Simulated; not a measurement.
# Absorption coefficient of RbScS₂

RbScS₂, trigonal, space group R3̄m (No. 166), a = 3.830 Å and c = 22.656 Å. The response was computed with PBE, for independent particles, on a mesh of 8 × 8 × 8 k-points, with Gaussian lines of 0.25 eV full width. The curve follows from the dielectric function for the field across the optic axis.

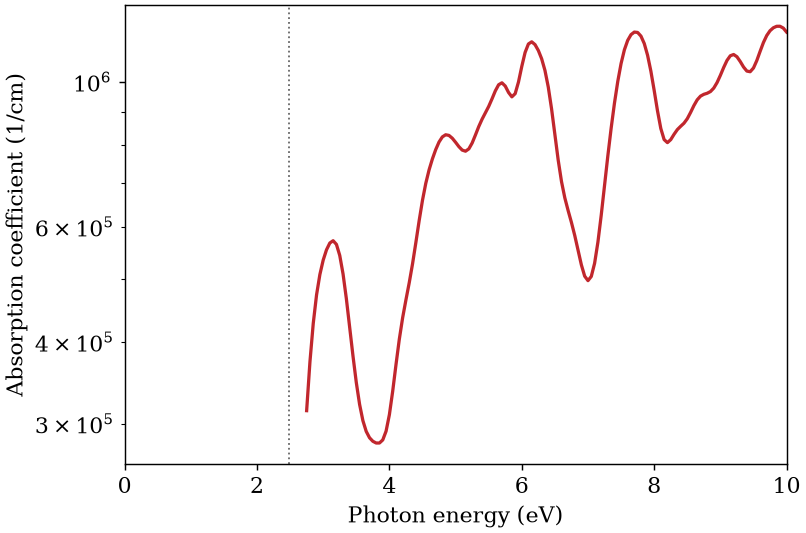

The dotted line marks the smallest vertical gap on the mesh, 2.48 eV. The absorption curve is drawn from 2.7 eV on, since nearer the gap the width of the lines shapes it. At 3.5 eV the coefficient is 350000 per cm, so the intensity falls to 1/e within 28.8 nm.

Weak waves in the curves can still stem from the k-mesh. The attraction between electron and hole is left out; it would move strength to lower energies. Local fields are left out too. The smallest gap of all, 1.77 eV on the mesh, is indirect; the weak absorption that sets in there needs phonons and is missing here. PBE as a rule gives too small gaps, so direct absorption probably starts at a higher energy in the real crystal.

The run (SCF and optical response, PBE, RbScS2, 4 atoms, k-mesh 7×7×7, cutoff 420 eV, dense mesh 8×8×8) took 65 s on 4 threads of Arm Neoverse V1, shared host.
